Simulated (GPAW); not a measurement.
# Local fields in the dielectric function of RbH (Fm-3m)

Aim: the dielectric function of RbH (Fm-3m), with and without local fields.

Main program and level: GPAW 26.7.0; LDA and many-body steps on it, plane waves.

The database entry behind the starting cell differs from later determinations by our own check (0.1 to 0.3 % short, probably kX units), so it need not match the best structure at ambient conditions.

## (1) Set-up

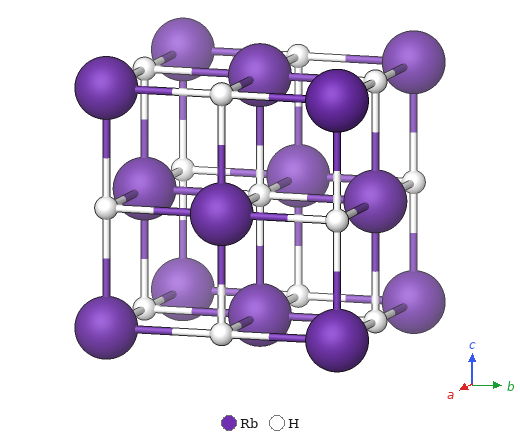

Start, viewed slightly off an axis; rubidium purple, hydrogen white. This picture shows the conventional cell, with its axes. Some periodic images of atoms are drawn too.

As a file:

```cif
data_structure
_symmetry_space_group_name_H-M 'Fm-3m'
_symmetry_Int_Tables_number 225
_cell_length_a 6.0370
_cell_length_b 6.0370
_cell_length_c 6.0370
_cell_angle_alpha 90.000
_cell_angle_beta 90.000
_cell_angle_gamma 90.000
_cell_volume 220.02
loop_
_atom_site_label
_atom_site_type_symbol
_atom_site_symmetry_multiplicity
_atom_site_Wyckoff_symbol
_atom_site_fract_x
_atom_site_fract_y
_atom_site_fract_z
_atom_site_occupancy
Rb1 Rb 4 a 0.00000 0.00000 0.00000 1
H1 H 4 b 0.50000 0.00000 0.00000 1
```

The cell and positions come from the Crystallography Open Database and are kept as given unless a step says otherwise.

## (2) Empty states on the mesh, 8×8×8 mesh, 73 bands

This step: GPAW 26.7.0; DFT, LDA, plane waves, PAW.

The sums over transitions need many empty states on a uniform mesh; this step solves for them.

run.py reads:

```python
import json
import numpy as np
from gpaw.mpi import world
from gpaw import GPAW

calc = GPAW('gs.gpw').fixed_density(kpts={'size': (8, 8, 8), 'gamma': True},
    nbands=85,
    convergence={'bands': 73},
    txt='nscf.txt')
calc.write('full.gpw', mode='all')
res = {}
kpts = calc.get_ibz_k_points()
res['kpts'] = kpts
res['eigenvalues'] = [calc.get_eigenvalues(kpt=k) for k in range(len(kpts))]
res['n_electrons'] = calc.get_number_of_electrons()

if world.rank == 0:
    with open('result.json', 'w') as f:
        json.dump(res, f, default=lambda x: x.tolist())
```

The run is started by

```console
$ mpirun -n 4 gpaw python run.py
```

Numbers of over 12 decimals in the logs are rounded to 6 here.

What it wrote:

```text
Diagonalizing LCAO Hamiltonian
Converting LCAO to pw mode
convergence criteria:
- Maximum integral of absolute [eigenst]ate change: 4e-08 eV^2 / valence electron
maximum number of iterations: 100

SCF iterations
|iter     |     time |      energy | eigst |  dens |
|iter:   1|  |             | +4.46 |       |
|iter:   2|  |             | +3.21 |       |
|iter:   3|  |             | +2.04 |       |
[...]
|iter:  11|  |             | -6.03 |       |
|iter:  12|  |             | -6.82 |       |
|iter:  13|  |             | -7.49c|       |
SCF steps: 13
  __  _  _
 | _ |_)|_||  |
 |__||  | ||/\| - 26.7.0

Input parameters:
  mode=PW(ecut=600.0),
  convergence={'bands': 73},
  gpts=array([25, 25, 25]),
  kpts=MonkhorstPack(size=(8, 8, 8), gamma=True),
  maxiter=100,
  nbands=85,
  occupations=Occupations(name='fermi-dirac', width=0.001, fixmagmom=False),
  parallel={},
  xc=XC(name='LDA')
# Writing to full.gpw (mode='all')
  [... matrices ...]

timing:  # [seconds]
  Total: 0.050  # ━━━━━━━━━━━━━━━━━━━━━━━━━━━━━━━━━━━━━━━━━━━━━━━━━━━━━━━━━━━
```

Wall time 25 s (4 MPI ranks of Arm Neoverse V2, shared host); peak memory 0.75 GiB.

Numbers from this step:

- gap: 2.536 eV
- k of the valence top: 0.5, 0.5, 0.5
- k of the conduction bottom: 0.5, 0.5, 0.5
- least direct gap: 2.536 eV
- k points computed: 29
- lowest point of the top converged band, above the valence top: 60.4203 eV

On this mesh the gap is 2.536 eV.

## (3) RPA response

The response function is computed on a frequency grid, with local fields up to the given cutoff.

This step: linear response, RPA, on LDA, plane waves, PAW.

run.py reads:

```python
import json
import numpy as np
from gpaw.mpi import world
from gpaw.response.df import DielectricFunction

df = DielectricFunction('full.gpw',
    ecut=50,
    nbands=73,
    eta=0.2,
    frequencies={'type': 'nonlinear', 'domega0': 0.05, 'omega2': 10.0},
    intraband=False,
    txt='df.txt')
res = {'optical': {}, 'eels': []}
for d in 'x':
    y0, y = df.get_dielectric_function(direction=d, xc='RPA', filename=None)
    res['optical'][d] = [y0.real, y0.imag, y.real, y.imag]
res['w'] = df.get_frequencies()
for q_c in [[0.125, 0, 0], [0.25, 0, 0], [0.5, 0, 0], [0.75, 0, 0], [1.25, 0, 0]]:
    res['eels'].append(df.get_eels_spectrum(q_c=q_c, xc='RPA', filename=None))

if world.rank == 0:
    with open('result.json', 'w') as f:
        json.dump(res, f, default=lambda x: x.tolist())
```

The run is started by

```console
$ mpirun -n 4 gpaw python run.py
```

What it wrote:

```text
Using integrator: PointIntegrator
NonLinearFrequencyDescriptor(from 0.000 to 93.791 eV, 385 points)
Nonperiodic BCs:  [False False False]
Using integrator: PointIntegrator
NonLinearFrequencyDescriptor(from 0.000 to 93.791 eV, 385 points)
Nonperiodic BCs:  [False False False]

Calculating chi0 body with:
    Ground state adapter containing:
    Number of spins: 1
    Number of kpoints: 512
    Number of irreducible kpoints: 29
    Number of completely occupied states: 5
    Number of partially occupied states: 5
    Occupied states memory: 1.192093 M / cpu

    Linear response parametrization:
    q_c: [0.0, 0.0, 0.0]
    Number of frequency points: 385
    Planewave cutoff: 50.0
    Number of bands: 73
    Number of planewaves: 59
    Broadening (eta): 0.2
    comm.size: 4
    kncomm.size: 4
    blockcomm.size: 1

    Memory estimate of potentially large arrays:
        chi0_wGG: 20.449600 M / cpu
Integrating chi0 body.

Symmetries of q_c:
    Direct symmetries (Uq -> q): 48
    Indirect symmetries (TUq -> q): 0
In total 48 allowed symmetries.

  [... matrices ...]
29 groups of equivalent kpoints. 94.3359375% reduction.

Integral kind: spectral function

Calculating chi0 optical extensions with:
    Ground state adapter containing:
    Number of spins: 1
    Number of kpoints: 512
    Number of irreducible kpoints: 29
    Number of completely occupied states: 5
    Number of partially occupied states: 5
    Occupied states memory: 1.192093 M / cpu

    Linear response parametrization:
    Number of frequency points: 385
    Planewave cutoff: 50.0
    Number of bands: 73
    Number of planewaves: 59
    Broadening (eta): 0.2
Integrating chi0 head and wings.

Symmetries of q_c:
    Direct symmetries (Uq -> q): 48
    Indirect symmetries (TUq -> q): 0
In total 48 allowed symmetries.

  [... matrices ...]
29 groups of equivalent kpoints. 94.3359375% reduction.

Integral kind: spectral function wings

Calculating chi0 body with:
    Ground state adapter containing:
    Number of spins: 1
    Number of kpoints: 512
    Number of irreducible kpoints: 29
    Number of completely occupied states: 5
    Number of partially occupied states: 5
    Occupied states memory: 1.192093 M / cpu

    Linear response parametrization:
    q_c: [0.125, 0.0, 0.0]
    Number of frequency points: 385
    Planewave cutoff: 50.0
    Number of bands: 73
    Number of planewaves: 52
    Broadening (eta): 0.2
    comm.size: 4
    kncomm.size: 4
    blockcomm.size: 1

    Memory estimate of potentially large arrays:
        chi0_wGG: 15.885009765625 M / cpu
Integrating chi0 body.

Symmetries of q_c:
    Direct symmetries (Uq -> q): 6
    Indirect symmetries (TUq -> q): 0
In total 6 allowed symmetries.

  [... matrices ...]
120 groups of equivalent kpoints. 76.5625% reduction.

Integral kind: spectral function

[... 4 further calls ...]
```

Run time: 17 s. Hardware: 4 MPI ranks; peak memory 0.97 GiB; 69 s of CPU time.

This step gave:

```
ε at zero frequency           : 2.776
the same without local fields : 3.177
```

The static value is 2.78.

The ε₂ has structure finer than the step of the table below, so its rows give means over 2 eV, whole bins alone (the curve runs from 0 to 39.8 eV). Peaks (eV: height): xx, no local fields 4.0: 2.93, 5.2: 2.59, 7.0: 2.43, 15.0: 1.74, 16.8: 1.92, 20.6: 1.74; xx, local fields 4.2: 2.34, 5.2: 2.01, 7.0: 2.25, 10.4: 0.947, 13.8: 0.880, 21.4: 0.899.

RPA, broadening 0.2 eV. ε₂ against photon energy; means over each step:

| photon energy (eV) | xx, no local fields | xx, local fields |
| --- | --- | --- |
| 2 | 0.406 | 0.318 |
| 4 | 2.22 | 1.71 |
| 6 | 1.88 | 1.54 |
| 8 | 1.11 | 1.26 |
| 10 | 0.653 | 0.773 |
| 12 | 0.395 | 0.398 |
| 14 | 1.24 | 0.771 |
| 16 | 1.40 | 0.626 |
| 18 | 1.35 | 0.534 |
| 20 | 1.54 | 0.499 |
| 22 | 0.650 | 0.766 |
| 24 | 0.271 | 0.681 |
| 26 | 0.189 | 0.312 |
| 28 | 0.190 | 0.323 |
| 30 | 0.142 | 0.303 |
| 32 | 0.0941 | 0.246 |
| 34 | 0.0712 | 0.229 |
| 36 | 0.0473 | 0.171 |
| 38 | 0.0385 | 0.113 |

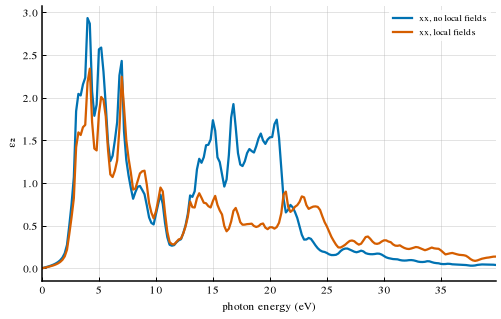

ε₂, plotted against photon energy.

The loss function, xx has structure finer than the step of the table below, so its rows give means over 2 eV, whole bins alone (the curve runs from 0 to 39.8 eV). Peaks (eV: height): 7.8: 0.588, 9.4: 0.664, 10.8: 0.755, 15.8: 0.561, 17.2: 0.513, 25.0: 0.965, 28.8: 0.515.

Optical limit, local fields. Loss function, xx against energy loss; means over each step:

| energy loss (eV) | loss function, xx |
| --- | --- |
| 2 | 0.0246 |
| 4 | 0.184 |
| 6 | 0.298 |
| 8 | 0.487 |
| 10 | 0.559 |
| 12 | 0.249 |
| 14 | 0.381 |
| 16 | 0.447 |
| 18 | 0.419 |
| 20 | 0.339 |
| 22 | 0.483 |
| 24 | 0.769 |
| 26 | 0.611 |
| 28 | 0.451 |
| 30 | 0.454 |
| 32 | 0.388 |
| 34 | 0.365 |
| 36 | 0.293 |
| 38 | 0.186 |

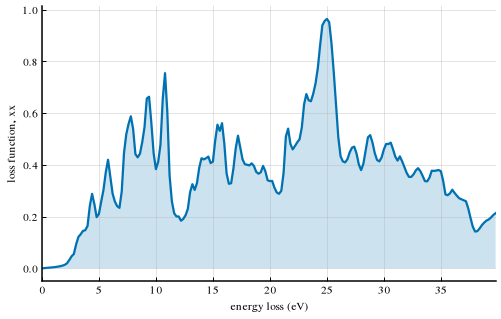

Loss function, xx, plotted against energy loss.

The -Im 1/eps(q) has structure finer than the step of the table below, so its rows give means over 2.5 eV, whole bins alone (the curve runs from 0 to 39.8 eV). Peaks (eV: height): q = 0.225 1/A 7.80: 0.585, 9.40: 0.653, 10.80: 0.580, 25.00: 0.947; q = 0.451 1/A 9.60: 0.611, 15.40: 0.536, 25.00: 0.912, 28.80: 0.509; q = 0.901 1/A 8.40: 0.568, 15.40: 0.448, 25.20: 0.774, 30.40: 0.498; q = 1.352 1/A 8.80: 0.365, 13.20: 0.351, 25.20: 0.532, 30.40: 0.431; q = 2.253 1/A 11.80: 0.148, 20.60: 0.203, 25.20: 0.202, 36.60: 0.307.

RPA, local fields; q along the first reciprocal vector. The -Im 1/eps(q) by energy loss; means over each step:

| energy loss (eV) | q = 0.225 1/A | q = 0.451 1/A | q = 0.901 1/A | q = 1.352 1/A | q = 2.253 1/A |
| --- | --- | --- | --- | --- | --- |
| 2.5 | 0.0460 | 0.0256 | 0.0101 | 0.00721 | 0.00178 |
| 5.0 | 0.268 | 0.252 | 0.164 | 0.101 | 0.0259 |
| 7.5 | 0.414 | 0.404 | 0.335 | 0.199 | 0.0429 |
| 10.0 | 0.521 | 0.468 | 0.369 | 0.261 | 0.0633 |
| 12.5 | 0.274 | 0.315 | 0.362 | 0.294 | 0.102 |
| 15.0 | 0.451 | 0.432 | 0.366 | 0.284 | 0.0978 |
| 17.5 | 0.400 | 0.377 | 0.319 | 0.277 | 0.133 |
| 20.0 | 0.340 | 0.328 | 0.282 | 0.239 | 0.172 |
| 22.5 | 0.537 | 0.505 | 0.415 | 0.307 | 0.169 |
| 25.0 | 0.777 | 0.755 | 0.648 | 0.456 | 0.193 |
| 27.5 | 0.444 | 0.451 | 0.441 | 0.354 | 0.169 |
| 30.0 | 0.460 | 0.463 | 0.461 | 0.398 | 0.209 |
| 32.5 | 0.382 | 0.383 | 0.394 | 0.375 | 0.227 |
| 35.0 | 0.339 | 0.337 | 0.346 | 0.350 | 0.251 |
| 37.5 | 0.213 | 0.216 | 0.238 | 0.272 | 0.250 |

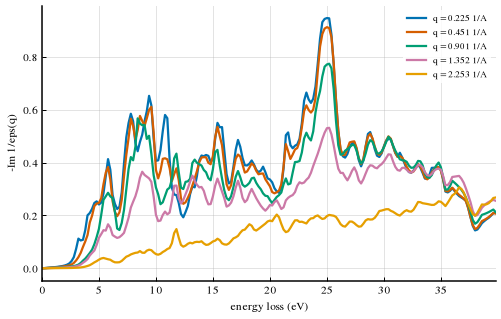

-Im 1/eps(q), plotted against energy loss.

## (4) ALDA response

This step: linear response, ALDA, on LDA, plane waves, PAW.

run.py: that of step 3 with these lines changed.

```diff
@@ -14,7 +14,7 @@
 for d in 'x':
-    y0, y = df.get_dielectric_function(direction=d, xc='RPA', filename=None)
+    y0, y = df.get_dielectric_function(direction=d, xc='ALDA', filename=None)
     res['optical'][d] = [y0.real, y0.imag, y.real, y.imag]
 res['w'] = df.get_frequencies()
-for q_c in [[0.125, 0, 0], [0.25, 0, 0], [0.5, 0, 0], [0.75, 0, 0], [1.25, 0, 0]]:
-    res['eels'].append(df.get_eels_spectrum(q_c=q_c, xc='RPA', filename=None))
+for q_c in [[0.5, 0, 0]]:
+    res['eels'].append(df.get_eels_spectrum(q_c=q_c, xc='ALDA', filename=None))
```

The run is started by

```console
$ mpirun -n 4 gpaw python run.py
```

What it wrote:

```text
Using integrator: PointIntegrator
NonLinearFrequencyDescriptor(from 0.000 to 93.791 eV, 385 points)
Nonperiodic BCs:  [False False False]
Using integrator: PointIntegrator
NonLinearFrequencyDescriptor(from 0.000 to 93.791 eV, 385 points)
Nonperiodic BCs:  [False False False]

Calculating chi0 body with:
    Ground state adapter containing:
    Number of spins: 1
    Number of kpoints: 512
    Number of irreducible kpoints: 29
    Number of completely occupied states: 5
    Number of partially occupied states: 5
    Occupied states memory: 1.192093 M / cpu

    Linear response parametrization:
    q_c: [0.0, 0.0, 0.0]
    Number of frequency points: 385
    Planewave cutoff: 50.0
    Number of bands: 73
    Number of planewaves: 59
    Broadening (eta): 0.2
    comm.size: 4
    kncomm.size: 4
    blockcomm.size: 1

    Memory estimate of potentially large arrays:
        chi0_wGG: 20.449600 M / cpu
Integrating chi0 body.

Symmetries of q_c:
    Direct symmetries (Uq -> q): 48
    Indirect symmetries (TUq -> q): 0
In total 48 allowed symmetries.

  [... matrices ...]
29 groups of equivalent kpoints. 94.3359375% reduction.

Integral kind: spectral function

Calculating chi0 optical extensions with:
    Ground state adapter containing:
    Number of spins: 1
    Number of kpoints: 512
    Number of irreducible kpoints: 29
    Number of completely occupied states: 5
    Number of partially occupied states: 5
    Occupied states memory: 1.192093 M / cpu

    Linear response parametrization:
    Number of frequency points: 385
    Planewave cutoff: 50.0
    Number of bands: 73
    Number of planewaves: 59
    Broadening (eta): 0.2
Integrating chi0 head and wings.

Symmetries of q_c:
    Direct symmetries (Uq -> q): 48
    Indirect symmetries (TUq -> q): 0
[...]
(0,0)   1.00000000  0.99999390  yes
      (1,-1)  0.00000000  0.00000000  yes
      (1,0)   0.00000000  0.00000000  yes
[...]
In total: 1.000000 of the surface norm square is covered on average
      In total: 1.000000 of the surface norm square could be covered on average

    RSHE of atom 1
      (l,m)   max weight  avg weight  included
[...]
In total: 1.000000 of the surface norm square is covered on average
      In total: 1.000000 of the surface norm square could be covered on average

  [... matrices ...]

Calculating chi0 body with:
    Ground state adapter containing:
    Number of spins: 1
    Number of kpoints: 512
    Number of irreducible kpoints: 29
    Number of completely occupied states: 5
    Number of partially occupied states: 5
    Occupied states memory: 1.192093 M / cpu

    Linear response parametrization:
    q_c: [0.5, 0.0, 0.0]
    Number of frequency points: 385
    Planewave cutoff: 50.0
    Number of bands: 73
    Number of planewaves: 40
    Broadening (eta): 0.2
    comm.size: 4
    kncomm.size: 4
    blockcomm.size: 1

    Memory estimate of potentially large arrays:
        chi0_wGG: 9.3994140625 M / cpu
Integrating chi0 body.

Symmetries of q_c:
    Direct symmetries (Uq -> q): 12
    Indirect symmetries (TUq -> q): 0
In total 12 allowed symmetries.

  [... matrices ...]
65 groups of equivalent kpoints. 87.3046875% reduction.

Integral kind: spectral function

Calculating ALDA kernel
Calculating f(G)
    Calculating PAW corrections

    RSHE of atom 0
      (l,m)   max weight  avg weight  included
[...]
In total: 1.000000 of the surface norm square is covered on average
      In total: 1.000000 of the surface norm square could be covered on average

    RSHE of atom 1
      (l,m)   max weight  avg weight  included
[...]
(2,-1)  0.00000000  0.00000000  yes
      (2,0)   0.00000000  0.00000000  yes
[... further lines of this kind ...]
      In total: 1.000000 of the surface norm square is covered on average
      In total: 1.000000 of the surface norm square could be covered on average
```

It took 6.8 s on 4 MPI ranks; peak memory 0.96 GiB.

Numbers from this step:

| Quantity | Value |
| --- | --- |
| ε at zero frequency | 2.993 |
| the same without local fields | 3.177 |

The static value is 2.99.

## (5) RPA response, local-field cutoff (8×8×8 mesh, 73 bands, screening to 5 eV, broadening 0.2 eV)

This step: linear response, RPA, on LDA, plane waves, PAW.

run.py: that of step 4 with these lines changed.

```diff
@@ -6,3 +6,3 @@
 df = DielectricFunction('full.gpw',
-    ecut=50,
+    ecut=5,
     nbands=73,
@@ -14,3 +14,3 @@
 for d in 'x':
-    y0, y = df.get_dielectric_function(direction=d, xc='ALDA', filename=None)
+    y0, y = df.get_dielectric_function(direction=d, xc='RPA', filename=None)
     res['optical'][d] = [y0.real, y0.imag, y.real, y.imag]
@@ -18,3 +18,3 @@
 for q_c in [[0.5, 0, 0]]:
-    res['eels'].append(df.get_eels_spectrum(q_c=q_c, xc='ALDA', filename=None))
+    res['eels'].append(df.get_eels_spectrum(q_c=q_c, xc='RPA', filename=None))
```

The run is started by

```console
$ mpirun -n 4 gpaw python run.py
```

What it wrote:

```text
Using integrator: PointIntegrator
NonLinearFrequencyDescriptor(from 0.000 to 93.791 eV, 385 points)
Nonperiodic BCs:  [False False False]
Using integrator: PointIntegrator
NonLinearFrequencyDescriptor(from 0.000 to 93.791 eV, 385 points)
Nonperiodic BCs:  [False False False]

Calculating chi0 body with:
    Ground state adapter containing:
    Number of spins: 1
    Number of kpoints: 512
    Number of irreducible kpoints: 29
    Number of completely occupied states: 5
    Number of partially occupied states: 5
    Occupied states memory: 1.192093 M / cpu

    Linear response parametrization:
    q_c: [0.0, 0.0, 0.0]
    Number of frequency points: 385
    Planewave cutoff: 5.0
    Number of bands: 73
    Number of planewaves: 1
    Broadening (eta): 0.2
    comm.size: 4
    kncomm.size: 4
    blockcomm.size: 1

    Memory estimate of potentially large arrays:
        chi0_wGG: 0.00587463 M / cpu
Integrating chi0 body.

Symmetries of q_c:
    Direct symmetries (Uq -> q): 48
    Indirect symmetries (TUq -> q): 0
In total 48 allowed symmetries.

  [... matrices ...]
29 groups of equivalent kpoints. 94.3359375% reduction.

Integral kind: spectral function

Calculating chi0 optical extensions with:
    Ground state adapter containing:
    Number of spins: 1
    Number of kpoints: 512
    Number of irreducible kpoints: 29
    Number of completely occupied states: 5
    Number of partially occupied states: 5
    Occupied states memory: 1.192093 M / cpu

    Linear response parametrization:
    Number of frequency points: 385
    Planewave cutoff: 5.0
    Number of bands: 73
    Number of planewaves: 1
    Broadening (eta): 0.2
Integrating chi0 head and wings.

Symmetries of q_c:
    Direct symmetries (Uq -> q): 48
    Indirect symmetries (TUq -> q): 0
In total 48 allowed symmetries.

  [... matrices ...]
29 groups of equivalent kpoints. 94.3359375% reduction.

Integral kind: spectral function wings

Calculating chi0 body with:
    Ground state adapter containing:
    Number of spins: 1
    Number of kpoints: 512
    Number of irreducible kpoints: 29
    Number of completely occupied states: 5
    Number of partially occupied states: 5
    Occupied states memory: 1.192093 M / cpu

    Linear response parametrization:
    q_c: [0.5, 0.0, 0.0]
    Number of frequency points: 385
    Planewave cutoff: 5.0
    Number of bands: 73
    Number of planewaves: 2
    Broadening (eta): 0.2
    comm.size: 4
    kncomm.size: 4
    blockcomm.size: 1

    Memory estimate of potentially large arrays:
        chi0_wGG: 0.023499 M / cpu
Integrating chi0 body.

Symmetries of q_c:
    Direct symmetries (Uq -> q): 12
    Indirect symmetries (TUq -> q): 0
In total 12 allowed symmetries.

  [... matrices ...]
65 groups of equivalent kpoints. 87.3046875% reduction.

Integral kind: spectral function
```

Elapsed: 5.7 s, on 4 MPI ranks; peak memory 0.85 GiB.

This step gave:

```yaml
eps_at_zero_frequency: 3.177
the_same_without_local_fields: 3.177
```

The static value is 3.18.

## (6) RPA response, fewer bands (8×8×8 mesh, 7 bands, screening to 50 eV, broadening 0.2 eV)

run.py: that of step 5 with these lines changed.

```diff
@@ -6,4 +6,4 @@
 df = DielectricFunction('full.gpw',
-    ecut=5,
-    nbands=73,
+    ecut=50,
+    nbands=7,
     eta=0.2,
@@ -17,3 +17,3 @@
 res['w'] = df.get_frequencies()
-for q_c in [[0.5, 0, 0]]:
+for q_c in []:
     res['eels'].append(df.get_eels_spectrum(q_c=q_c, xc='RPA', filename=None))
```

The run is started by

```console
$ mpirun -n 4 gpaw python run.py
```

What it wrote:

```text
Using integrator: PointIntegrator
NonLinearFrequencyDescriptor(from 0.000 to 32.764 eV, 279 points)
Nonperiodic BCs:  [False False False]
Using integrator: PointIntegrator
NonLinearFrequencyDescriptor(from 0.000 to 32.764 eV, 279 points)
Nonperiodic BCs:  [False False False]

Calculating chi0 body with:
    Ground state adapter containing:
    Number of spins: 1
    Number of kpoints: 512
    Number of irreducible kpoints: 29
    Number of completely occupied states: 5
    Number of partially occupied states: 5
    Occupied states memory: 1.192093 M / cpu

[...]
Ground state adapter containing:
    Number of spins: 1
    Number of kpoints: 512
    Number of irreducible kpoints: 29
    Number of completely occupied states: 5
    Number of partially occupied states: 5
    Occupied states memory: 1.192093 M / cpu

    Linear response parametrization:
    Number of frequency points: 279
    Planewave cutoff: 50.0
    Number of bands: 7
    Number of planewaves: 59
    Broadening (eta): 0.2
Integrating chi0 head and wings.

Symmetries of q_c:
    Direct symmetries (Uq -> q): 48
    Indirect symmetries (TUq -> q): 0
In total 48 allowed symmetries.

  [... matrices ...]
29 groups of equivalent kpoints. 94.3359375% reduction.

Integral kind: spectral function wings
```

Wall time 3.1 s (4 MPI ranks); peak memory 0.52 GiB; 12 s of CPU time.

Numbers from this step:

```
ε at zero frequency           : 2.264
the same without local fields : 2.396
```

(Part 1 of 2 ends here.)

[Paths, hosts, dates, memory and timing lines, banners, echoed tables and standing remarks are left out of the program output.]

[Logs are printed without paths, hosts, clocks, repeated set-up lines and the standing remarks that a program may print on its own settings, such as how far it seeks lower states.]

[Runs of the session that timed out or met a known fault of the program may be left out.]

[Hosts, paths, dates, database ids (printed as entryN), source tags and the programs' standing remarks are cut or masked in the printed files.]
